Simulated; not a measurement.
# Run report: CH$_{2}$AlClSi, single-point calculation

CH$_{2}$AlClSi, computed with RKS wB97M-V/def2-TZVPP.

The geometry comes from this level: PBE0-D4/def2-TZVP.

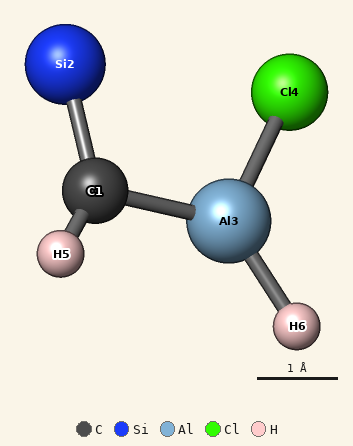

Figure 1. The structure as given in the input (ball-and-stick view, seen at a tilt; atoms are numbered from 1 in the order of the input). Sticks mark near contacts.

The input:
```yaml
crystal:
  periodic: [false, false, false]
  atoms:
    - {symbol: C, position_ang: [0.501279, 0.725317, -0.196769]}
    - {symbol: Si, position_ang: [-0.489680, 0.862915, -1.564529]}
    - {symbol: Al, position_ang: [-0.385626, -0.523393, 0.938781]}
    - {symbol: Cl, position_ang: [-2.209598, -1.262157, 0.126981]}
    - {symbol: H, position_ang: [1.438101, 1.133579, 0.170419]}
    - {symbol: H, position_ang: [0.058522, -1.051414, 2.353708]}
basis:
  gaussian: {orbitals: def2-TZVPP}
hamiltonian: {xc: {name: wB97M-V}}
```

Run as:
```bash
dft run in.yaml --threads 2 --pin off --events-out ev --progress --plain --max-ram 4352MiB
```

Output:
```
Functional definition: wB97M-V
  name "wB97M-V"
  cite "Mardirossian & Head-Gordon, J. Chem. Phys. 144, 214110 (2016) doi:10.1063/1.4952647"
  cite "Becke, J. Chem. Phys. 107, 8554 (1997) doi:10.1063/1.475007"
  cite "Vydrov & Van Voorhis, J. Chem. Phys. 133, 244103 (2010) doi:10.1063/1.3521275"
  # Of w^i u^j: cxij and so on, Table III.
  parameter omega = 0.3/bohr
  parameter cx = 0.15
  parameter cx01 = 1.007
  parameter cx10 = 0.259
  parameter css00 = 0.443
  parameter css04 = -1.437
  parameter css10 = -4.535
  parameter css20 = -3.390
  parameter css43 = 4.278
  parameter cos00 = 1.000
  parameter cos10 = 1.358
  parameter cos20 = 2.924
  parameter cos21 = -8.812
  parameter cos60 = -1.390
  parameter cos61 = 9.142
  parameter b = 6.0
  parameter c = 0.01
  gx(w, u) = 1 - cx + cx01*u + cx10*w
  gss(w, u) = css00 + css04*u^4 + css10*w + css20*w^2 + css43*w^4*u^3
  gos(w, u) = cos00 + cos10*w + (cos20 + cos21*u)*w^2 + (cos60 + cos61*u)*w^6
  exchange = spin_sum(e_x_unif_sr(omega)*gx(b97_w, b97_u_x)) + cx*exact_x_sr(omega) + exact_x_lr(omega)
  correlation = spin_sum(e_c_pw_mod_same_spin*gss(b97_w, b97_u_same))
      + integral(e_c_pw_mod_opposite_spin*gos(b97_w_opposite, b97_u_opposite)) + vv10(b, c)
1171 factors; their error is unknown
236 factors; integrals over basis functions are off by at most 1.9e-5 eV
mean field evaluation 1: about -28058.9757 eV, gradient 5.5e1 eV
mean field evaluation 2: about -28056.1474 eV, gradient 6.0e1 eV
mean field evaluation 4: about -28066.2256 eV, gradient 2.6e0 eV
mean field evaluation 8: about -28066.2487 eV, gradient 6.4e-2 eV
mean field evaluation 16: about -28066.2716 eV, gradient 1.1e-4 eV
mean field -28066.27163457 eV, -1031.4164585682 hartree, gradient 3.1e-5 eV, S^2 0.000000; 0 other end points of the search recorded, 0 dependent functions left out
reference -28066.27168227 eV, -1031.4164603212 hartree; 26, 26 occupied and 159, 159 virtual orbitals, 1171 factors
Total energy: -28066.27168227 eV, -1031.4164603212 hartree
```

Summary:

```csv
quantity,value
outcome,converged
total energy,−28066.2717 eV
SCF solution under orbital rotations,stable
hardware,"2 threads of Arm Neoverse V2, 95 GiB of memory available, shared host"
wall time,9.5 s (CPU time 18 s)
peak memory,0.42 GiB
```
